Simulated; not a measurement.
## Vibrations at H_i in LiBr (Fm-3m)

Aim: the vibrational modes that H_i brings to LiBr (Fm-3m) at charge +1. Model: a cell of 54 host atoms with 1 H put in, relaxed beforehand.

Method: plane-wave PAW DFT, PBE; finite-displacement force constants among the atoms nearest to a defect, the others at rest.

**1. The starting structure**

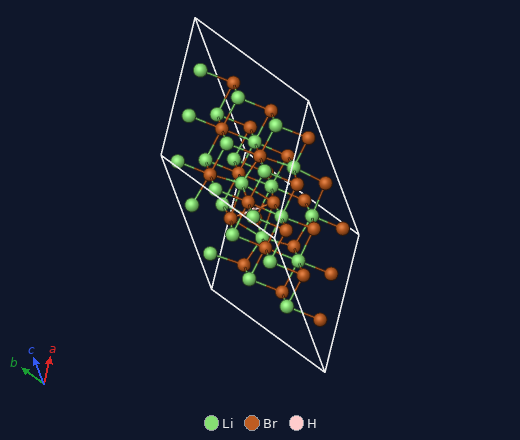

The cell as given, from a free direction (lithium green, bromine orange, hydrogen pink). H lies hidden behind other atoms in this view.

The cell holds 55 atoms: 27 Li, 27 Br and 1 H. Its edges and angles: a = 11.686 Å, b = 11.686 Å, c = 11.686 Å, α = 60.0°, β = 60.0°, γ = 60.0°. It derives from LiBr (space group Fm-3m). Nearest the centre at fractional (0.417, 0.583, 0.583): Br28 at 1.21 Å, H55 at 1.35 Å, Li35 at 1.71 Å, Br16 at 2.83 Å, Br34 at 3.10 Å, Br12 at 3.10 Å, Br30 at 3.15 Å, Li51 at 3.18 Å. The cell carries charge +1.

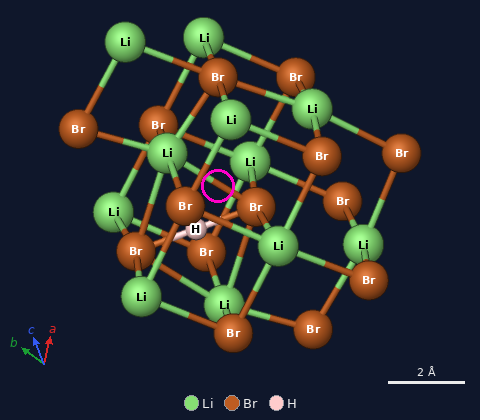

The atoms within 5 Å of the centre. A ring marks the centre wherever it is empty.

The cell's shortest repeat is 11.7 Å.

**2. Vibrational modes, charge +1**

Displacing only the atoms next to the defect is far cheaper than the whole cell and serves for modes that stay there; each atom costs up to six self-consistent solves.

The 14 atoms nearest to the defect's light atom are displaced in turn, the others stay at rest.

The choice cuts a shell of neighbours at 4.40 Å, so modes on the outermost atoms depend on the cut, which can also split degenerate modes.

phon.qp1.n14/input.yaml reads:

```yaml
crystal:
  lattice:
    - [0.0, 8.26332067, 8.26332067]
    - [8.26332067, 0.0, 8.26332067]
    - [8.26332067, 8.26332067, 0.0]
  atoms:
    - { symbol: Li, position: [0.00158804245, -0.00180745893, 0.00149991147] }
    - { symbol: Br, position: [0.16558971154, 0.16022086681, 0.17273466115] }
    - { symbol: Li, position: [-0.01142232086, 0.0111736531, 0.32039357291] }
    - { symbol: Br, position: [0.16560922321, 0.16018613676, 0.5042606384] }
    - { symbol: Li, position: [-0.01135587085, 0.01111693005, 0.68262972843] }
    - { symbol: Br, position: [0.16778290785, 0.16660148346, 0.83421193904] }
    - { symbol: Li, position: [0.00305348927, 0.33472432326, 0.00037789618] }
    - { symbol: Br, position: [0.16599138386, 0.49759643437, 0.16959821943] }
    - { symbol: Li, position: [-5.749564e-05, 0.33144018787, 0.33577442791] }
    - { symbol: Br, position: [0.16724902443, 0.49859336549, 0.49864837395] }
    - { symbol: Li, position: [0.00307102918, 0.33469682117, 0.66479461014] }
    - { symbol: Br, position: [0.16726954746, 0.4986246717, 0.8382849374] }
    - { symbol: Li, position: [-0.00190754177, 0.66315695884, 0.00544574906] }
    - { symbol: Br, position: [0.16449987219, 0.835297473, 0.16447697444] }
    - { symbol: Li, position: [-0.00186645733, 0.66308759363, 0.33619711606] }
    - { symbol: Br, position: [0.1888070844, 0.81095237054, 0.50139391639] }
    - { symbol: Li, position: [-0.00577756247, 0.65807844597, 0.67529841237] }
    - { symbol: Br, position: [0.16450081379, 0.8352909656, 0.83847850127] }
    - { symbol: Li, position: [0.33664607256, 0.00163311885, -0.00232489227] }
    - { symbol: Br, position: [0.50018443879, 0.16469043727, 0.16900728625] }
    - { symbol: Li, position: [0.34175579539, 0.00547347075, 0.32784002955] }
    - { symbol: Br, position: [0.50252297721, 0.17094850283, 0.49888023697] }
    - { symbol: Li, position: [0.33657644664, 0.00162834929, 0.66694896037] }
    - { symbol: Br, position: [0.50253986925, 0.17089474709, 0.83052667573] }
    - { symbol: Li, position: [0.33150386369, 0.32955565612, 0.00558699885] }
    - { symbol: Br, position: [0.50354448667, 0.49623309531, 0.16464357412] }
    - { symbol: Li, position: [0.33148370882, 0.32962335759, 0.33621834984] }
    - { symbol: Br, position: [0.48051097082, 0.51919976097, 0.50166773959] }
    - { symbol: Li, position: [0.32636704985, 0.32531466531, 0.67556180036] }
    - { symbol: Br, position: [0.50357064146, 0.49620536924, 0.83853340611] }
    - { symbol: Li, position: [0.33392832834, 0.66583686368, 0.0015694385] }
    - { symbol: Br, position: [0.50121343831, 0.83249321456, 0.16474397701] }
    - { symbol: Li, position: [0.33383006252, 0.6659503544, 0.29873360804] }
    - { symbol: Br, position: [0.50118007383, 0.83248116163, 0.50440543246] }
    - { symbol: Li, position: [0.33388987501, 0.66578855296, 0.70444569486] }
    - { symbol: Br, position: [0.50219851127, 0.83378598323, 0.83339906859] }
    - { symbol: Li, position: [0.66507497692, -0.00326877532, 0.00276150142] }
    - { symbol: Br, position: [0.83398123923, 0.16581718003, 0.16289548023] }
    - { symbol: Li, position: [0.66503910333, -0.00326767811, 0.33837140751] }
    - { symbol: Br, position: [0.83386916109, 0.16590868835, 0.50151969313] }
    - { symbol: Li, position: [0.66831865412, -0.00020568552, 0.66740558655] }
    - { symbol: Br, position: [0.83397895691, 0.16581147644, 0.84009977893] }
    - { symbol: Li, position: [0.66640142403, 0.33337446889, 0.00159099061] }
    - { symbol: Br, position: [0.82881900509, 0.49726371027, 0.17259098798] }
    - { symbol: Li, position: [0.67923984395, 0.32054208789, 0.32031999778] }
    - { symbol: Br, position: [0.82885594523, 0.49726425814, 0.50416986466] }
    - { symbol: Li, position: [0.67913406111, 0.32066117907, 0.68267956595] }
    - { symbol: Br, position: [0.83507016517, 0.49961518205, 0.83408959125] }
    - { symbol: Li, position: [0.67012386354, 0.66822518969, -0.00244045539] }
    - { symbol: Br, position: [0.83319806352, 0.83198938726, 0.16882038083] }
    - { symbol: Li, position: [0.67443814839, 0.67344406337, 0.32748296392] }
    - { symbol: Br, position: [0.83954671572, 0.83420216306, 0.49875192521] }
    - { symbol: Li, position: [0.67014594972, 0.66821053618, 0.66694003581] }
    - { symbol: Br, position: [0.83958507192, 0.83418508641, 0.83027815977] }
    - { symbol: H, position: [0.33499035786, 0.66476275685, 0.50162408782] }
  host:
    repeats: [3, 3, 3]
    atoms:
      - { symbol: Li, position: [0.0, 0.0, 0.0] }
      - { symbol: Br, position: [0.5, 0.5, 0.5] }
total_charge: 1
basis:
  ecutwfc: 420
  xc_grid: 2
hamiltonian:
  xc: pbe
kpoints:
  mp_grid: { grid: [1, 1, 1] }
scf:
  occupations: { method: fermi_dirac, width: 0.01 }
  max_iter: 80
output: {}
checkpoint:
  read: "../qp1.relax_smeared.run"
  write: "../phon.qp1.n14.run"
  compress: false
  write_wavefunctions: false
  write_every: 100000
phonons:
  supercell: [1, 1, 1]
  displaced_sites: [9, 11, 15, 16, 20, 27, 28, 29, 31, 32, 33, 34, 50, 54]
```

On the command line:

```bash
$ dft run input.yaml --threads 4 --pin off --max-ram 7536MiB --backend cpu --events-out ev --progress --plain --runs-dir out
```

Numbers of over 12 decimals in the logs are rounded to 6 here.

The log of the run:

```text
[... repeated set-up lines and file paths are left out, and long positions are rounded to six places ...]
Engine: dft, aarch64-unknown-linux-gnu
Pseudopotentials: kind: paw
Pseudopotential: Li, paw, valence charge 3, recommended cutoff 420 eV (normal), Li.paw
Pseudopotential: Br, paw, valence charge 7, recommended cutoff 420 eV (normal), Br.paw
Pseudopotential: H, paw, valence charge 1, recommended cutoff 420 eV (normal), H.paw
Functional definition: PBE
  parameter kappa = 0.804
  parameter beta = 0.066725
  exchange = pbe_x(kappa = kappa, mu = beta*pi^2/3)
  correlation = pbe_c(beta = beta)
Crystal: 55 atoms, lattice volume = 1128.480 Å³
Basis set: ecut = 420 eV, 22123 PW (Γ), exchange–correlation on 160×160×160 points (8 copies of the dense FFT grid, shifted against one another)
Bands: 190, of which v1, the nominal top of the filled ones, is band 135 counted from 1 (134 counted from 0)
Symmetry: 1 space group operations
k-points: 1
Non-local potential: Li, projectors of the file, l = 0: 3, l = 1: 2, l = 2: 1
Non-local potential: Br, projectors of the file, l = 0: 2, l = 1: 2, l = 2: 2
Non-local potential: H, projectors of the file, l = 0: 2, l = 1: 1
PAW form: soft (Blöchl's): semilocal exchange-correlation on the pseudo side does not see the compensation charge
PAW one-centre angular grid: Li, 110 points (default); XC on 64 Gauss nodes
PAW one-centre angular grid: Br, 110 points (default); XC on 64 Gauss nodes
PAW one-centre angular grid: H, 110 points (default); XC on 64 Gauss nodes
Initial density: read from a saved state, or passed on in memory by an earlier SCF of this step, an earlier step, the calling program or the single point that the run made first
Initial wavefunctions: those read from a saved state, or passed on in memory by an earlier step or the calling program
Functional: x = pbe(κ = 0.804, μ = 0.219515), c = pbe(β = 0.066725)
iter 1 solved again at ethr=1.37e-11 eV; its pass at ethr=3.10e-3 eV (dr2=3.71e-8 eV) is discarded
SCF iter   1: F=—  HF=-80772.489850 eV  |F-HF|=—  |Δ(HF+E_count)|=         —  Δρ=1.51e-6  dr2=3.69e-8  ethr=1.37e-11  ⟨swp⟩=2.0  Hψ=530  notcnv=0
preconditioner: auto → Resta (q_TF=auto, 2.150 Å⁻¹)  ε∞=2.9  [insulator: Δε(μ)=4.513 eV  Ē_g=11.680 eV  σ=0.010 eV  W_gap=1.00  n_scr=168 (ndim 8)  ℏωp=16.2 eV  f_vac=0.000  D(μ)=0.00/eV (n_scr^D=0)  ε∞_Penn≈2.9]
SCF iter   2: F=—  HF=-80772.489850 eV  |F-HF|=—  |Δ(HF+E_count)|=   5.31e-9  Δρ=7.29e-7  dr2=6.67e-9  ethr=1.37e-11  ⟨swp⟩=2.0  Hψ=283  notcnv=0
SCF iter   3: F=—  HF=-80772.489850 eV  |F-HF|=—  |Δ(HF+E_count)|=   7.44e-9  Δρ=2.59e-7  dr2=1.01e-9  ethr=2.47e-12  ⟨swp⟩=2.0  Hψ=283  notcnv=0
SCF iter   4: F=-80772.489850 eV  HF=-80772.489850 eV  |F-HF|=0.00e0  |Δ(HF+E_count)|=   1.48e-9  Δρ=4.90e-8  dr2=2.11e-11  ethr=1.00e-12  ⟨swp⟩=4.0  Hψ=697  notcnv=0
SCF 1 converged in 4 iterations: F = -80772.489850 eV  dr2 = 2.11e-11
[...]
SCF 2 converged in 7 iterations: F = -80772.489846 eV  dr2 = 4.02e-13
[...]
SCF 3 converged in 9 iterations: F = -80772.489842 eV  dr2 = 4.52e-12
[...]
SCF 4 converged in 7 iterations: F = -80772.489845 eV  dr2 = 4.57e-13
[...]
SCF 5 converged in 9 iterations: F = -80772.489843 eV  dr2 = 4.35e-12
[...]
eigensolver tolerance schedule calibrated: the retry pair's looser diagonalisation under-reported the residual by θ = 0.71 (0.10/decade); [...]
[...]
SCF 6 converged in 7 iterations: F = -80772.489842 eV  dr2 = 4.52e-13
[...]
SCF 7 converged in 9 iterations: F = -80772.489845 eV  dr2 = 4.26e-12
[...]
SCF 8 converged in 7 iterations: F = -80772.489844 eV  dr2 = 4.29e-13
[...]
SCF 9 converged in 9 iterations: F = -80772.489844 eV  dr2 = 4.28e-12
[...]
SCF 14 converged in 7 iterations: F = -80772.489840 eV  dr2 = 6.13e-13
[...]
eigensolver tolerance schedule calibrated: the retry pair's looser diagonalisation under-reported the residual by θ = 0.72 (0.10/decade); [...]
[...]
eigensolver tolerance schedule calibrated: the retry pair's looser diagonalisation under-reported the residual by θ = 0.71 (0.10/decade); [...]
[...]
eigensolver tolerance schedule calibrated: the retry pair's looser diagonalisation under-reported the residual by θ = 0.76 (0.11/decade); [...]
[...]
SCF 81 converged in 8 iterations: F = -80772.489849 eV  dr2 = 3.39e-12
[...]
SCF 82 converged in 7 iterations: F = -80772.489848 eV  dr2 = 8.27e-13
[...]
SCF 83 converged in 8 iterations: F = -80772.489847 eV  dr2 = 3.12e-12
[...]
SCF 84 converged in 7 iterations: F = -80772.489842 eV  dr2 = 8.36e-13
[...]
SCF 85 converged in 8 iterations: F = -80772.489850 eV  dr2 = 3.44e-12
SCF converged after 4 iterations
Free energy (F): -80772.489850 eV
Harris-Foulkes:  -80772.489850 eV  (|F-HF|=0.00e0)
Internal energy: -80772.489850 eV  (E = F + TS)
E sigma→0 (E₀):  -80772.489850 eV
Fermi energy:    4.325914 eV
--- Per-component energies (eV) ---
  E_band       = -2761.468999
  E_kinetic    = 4216.702890
  E_local      = -8505.242763  (includes V_loc(G=0)·N_el)
  E_nonlocal   = 1002.218891
  E_hartree    = 2191.111646
  E_xc         = -7455.287923
  E_vxc        = -3200.391534  (∫ρ·V_xc dr)
  E_paw        = -61225.464381  (= ΣΔE_a)
  E_vpaw       = -656.979181  (= ΣTr[D̂ρ^β])
  E_aug_tail   = -0.000684  (compensation charges beyond the density's cutoff)
  E_ewald      = -10996.527526
  E_smearing   = -0.000000  (= −TS)
  E_closure    = 0.000000  (closes the sum)
  E_deformation_potential = 10.549245  (in the stress; not in F)
  Σ components = -80772.489850   (vs F -80772.489850, Δ=0.00e0)
--- Forces (eV/Å), atoms counted from 1 ---
  atom   1  Li     0.00012787    -0.00044795    -0.00008346
  atom   2  Br     0.00071727     0.00013021    -0.00008977
  [... 9 atoms left out ...]
  atom  12  Br     0.00016747    -0.00028461    -0.00119587
  [... 3 atoms left out ...]
  atom  16  Br     0.00163326     0.00121739     0.00030745
  [... 11 atoms left out ...]
  atom  28  Br    -0.00151472     0.00137473     0.00046113
  atom  29  Li     0.00045513    -0.00018064     0.00001145
  atom  30  Br     0.00063651     0.00021167    -0.00015591
  [... 3 atoms left out ...]
  atom  34  Br     0.00020603    -0.00088543     0.00053931
  atom  35  Li     0.00026951     0.00071485     0.00018980
  [... 11 atoms left out ...]
  atom  47  Li    -0.00049182     0.00130175    -0.00015891
  [... 3 atoms left out ...]
  atom  51  Li     0.00037598    -0.00016064     0.00007113
  [... 3 atoms left out ...]
  atom  55  H      0.00102918    -0.00355282    -0.00018204
  max |Σ_I F_I| component: 3.60e-6 eV/Å
--- Band table (eV) ---
  k-point 0: bands = ["-42.4491", "-42.4491", "-42.4179", "-42.4176", [... 182 left out ...] "11.1727", "11.2359", "11.2430", "11.2452"]
--- Phonons: 84 displaced members + reference (amplitude 0.0025 Å, Σ member SCF iterations 646) ---
  symmetry images taken by strict's conditions (phonons.symmetry_images: auto; settled by no image being taken that strict refuses)
  force constants formed among 14 of 55 sites (Br 9, Br 11, Br 15, Li 16, Li 20, Br 27, Li 28, Br 29, Br 31, Li 32, Br 33, Li 34, Li 50, H 54); the other 41 at rest. The modes move the named sites alone.
  the frequencies, the zero-point energy and the sums are of the block with the acoustic sum rule laid on its rows. Row sums over every site: 1.1e-4 eV/Å² at the most
  transpose residual: 7.8e-5 eV/Å²
  largest component of a force at the reference: 3.6e-3 eV/Å on a named site, 1.3e-3 eV/Å on a site at rest
  frequencies among the named sites at Γ of the cell (cm⁻¹): 37.44 50.42 56.30 56.70 59.22 67.03 71.55 75.25 77.88 82.06 83.42 84.33 85.01 86.64 89.90 89.96 93.60 93.70 100.89 102.95 115.35 122.93 165.83 167.26 168.91 175.05 203.02 203.15 210.37 211.58 214.98 [...]
  unstable modes among the named sites: 0
  frequencies as built, with no sum rule (cm⁻¹): 37.44 50.41 56.30 56.70 59.22 67.03 71.55 75.25 77.88 82.06 83.42 84.33 85.01 86.64 89.90 89.96 93.60 93.70 100.89 102.94 115.33 122.92 165.82 167.25 168.91 175.04 203.02 203.15 210.37 211.58 214.98 216.10 [...]
  zero-point energy: 0.490550 eV/cell   skipped modes (ω ≤ 0): 0
  not written: the harmonic force-constant file, the file of eigenvectors (these modes' are written with the force constants), the density of states and the dispersion, which are of every site
```

Run time: 7 min. Hardware: 4 threads of Arm Neoverse V1, shared host; peak memory 1.1 GiB; 27 min of CPU time.

Frequencies (cm⁻¹): 37, 50, 56, 57, 59, 67, 72, 75, 78, 82, 83, 84, 85, 87, 90, 90, 94, 94, 101, 103, 115, 123, 166, 167, 169, 175, 203, 203, 210, 212, 215, 216, 234, 236, 237, 250, 263, 269, 302, 645, 769, 990.

The highest modes, neighbours within 0.3 cm⁻¹ together, with the atoms that hold the largest share of the mass-weighted motion:

```
mode (cm⁻¹)  modes   mostly on  share
        990      1         H55   0.96
        769      1         H55   0.98
        645      1         H55   0.99
        302      1  6 Li atoms   0.99
        269      1        Li35   0.79
        263      1        Li33   0.81
        250      1  2 Li atoms   0.97
        237      1  6 Li atoms   0.99
        236      1  6 Li atoms   1.00
        234      1  6 Li atoms   0.99
        216      1  4 Li atoms   0.97
        215      1  4 Li atoms   0.99
```

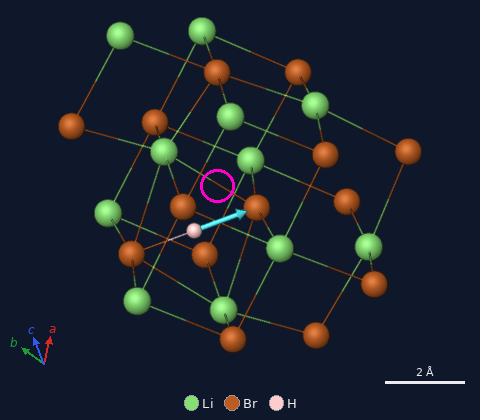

Displacements in the mode at 990 cm⁻¹; arrows are exaggerated. A ring marks the centre wherever it is empty.

The same force constants with one atom's mass changed (harmonic; one of equivalent atoms and modes; a selection: the three modes with most weight on each atom were tried, and rows pass where the shift fits the atom's share). 0.113 u is the muon, whose zero-point motion makes the harmonic value poor.

```
atom  mass (u)  new mass (u)  mode (cm⁻¹)  with the new mass (cm⁻¹)  old over new
 H55     1.008         0.113          990                      2904         0.341
 H55     1.008         0.113          770                      2279         0.338
 H55     1.008         0.113          646                      1916         0.337
 H55     1.008         2.014          990                       714         1.387
 H55     1.008         2.014          770                       549         1.401
 H55     1.008         2.014          646                       459         1.405
 H55     1.008         3.016          990                       595         1.664
 H55     1.008         3.016          770                       453         1.698
 H55     1.008         3.016          646                       378         1.707
Li35     6.940         6.015          269                       287         0.937
Li35     6.940         6.015          250                       258         0.968
Li33     6.940         6.015          115                       118         0.981
```

**3. Fewer atoms displaced**

How many atoms must move for the mode to settle, and what does each cost?

The input phon.qp1.n1/input.yaml has the atoms of phon.qp1.n14/input.yaml; these sections differ:

```yaml
checkpoint:
  read: "../qp1.relax_smeared.run"
  write: "../phon.qp1.n1.run"
  compress: false
  write_wavefunctions: false
  write_every: 100000
phonons:
  supercell: [1, 1, 1]
  displaced_sites: [54]
```

The log of the run:

```text
[...]
Crystal: 55 atoms, lattice volume = 1128.480 Å³
Basis set: ecut = 420 eV, 22123 PW (Γ), exchange–correlation on 160×160×160 points (8 copies of the dense FFT grid, shifted against one another)
Bands: 190, of which v1, the nominal top of the filled ones, is band 135 counted from 1 (134 counted from 0)
[... 1 set-up line as in the run before ...]
k-points: 1
[...]
--- Band table (eV) ---
[...]
force constants formed among 1 of 55 sites (H 54); the other 54 at rest. The modes move the named sites alone.
[...]
transpose residual: 5.2e-5 eV/Å²
[...]
frequencies among the named sites at Γ of the cell (cm⁻¹): 642.13 763.89 972.12
  unstable modes among the named sites: 0
  frequencies as built, with no sum rule (cm⁻¹): 642.13 763.89 972.11
  zero-point energy: 0.147425 eV/cell   skipped modes (ω ≤ 0): 0
[...]
[key lines of the parts left out:]
SCF converged after 4 iterations
Free energy (F): -80772.489850 eV
Fermi energy:    4.325914 eV
```

Wall time 35 s (4 threads); peak memory 1.1 GiB.

The three highest modes against the number of displaced atoms:

```csv
atoms,modes (cm⁻¹),time
1,"972, 764, 642",35 s
2,"974, 764, 643",65 s
4,"980, 767, 644",2.1 min
8,"983, 769, 645",4.1 min
14,"990, 769, 645",7 min
```

**4. Results**

| Property | Result |
| --- | --- |
| atoms displaced | 14 |
| highest modes | 990, 769, 645, 302 cm⁻¹ |
| highest mode lies on | H55, share 0.96 |

In words: The highest mode among the displaced atoms lies at 990 cm⁻¹, with a share of 0.96 on H55. More than 3 % above the host's highest zone-centre mode (321 cm⁻¹, from a linear-response run of the host's unit cell, which may be at another functional or a lower cutoff, so it is good to some per cent) lie 990 cm⁻¹ (H55), 769 cm⁻¹ (H55), 645 cm⁻¹ (H55). A mode above the host's spectrum can't spread into the crystal, and holding atoms can only lower the highest mode, so that one is local unless the host has higher modes off the zone centre. In the relaxed cell the nearest neighbours of H55 are Br28 at 1.70 Å, Br16 at 1.71 Å and Li35 at 2.37 Å. Deuterium moves the 990 cm⁻¹ mode to 714 cm⁻¹, a ratio of 1.387 against √2 = 1.414 for a hydrogen on a fixed wall. The highest mode is within 1 % of its last value from 8 atoms on, at 4.1 min against 7 min. Limits: harmonic modes at zero temperature, the far atoms held, one cell of 55 atoms sampled at the zone centre, and PBE's own bond lengths, which move frequencies by a few per cent.

[Logs are printed without paths, hosts, clocks, repeated set-up lines and the standing remarks that a program may print on its own settings, such as how far it seeks lower states.]

[Hosts, paths, dates, database ids (printed as entryN), source tags and the programs' standing remarks are cut or masked in the printed files.]

[For some hosts the program warned that the k-mesh of the response run may be too coarse for force constants and the static dielectric constant; such warnings are not shown here.]
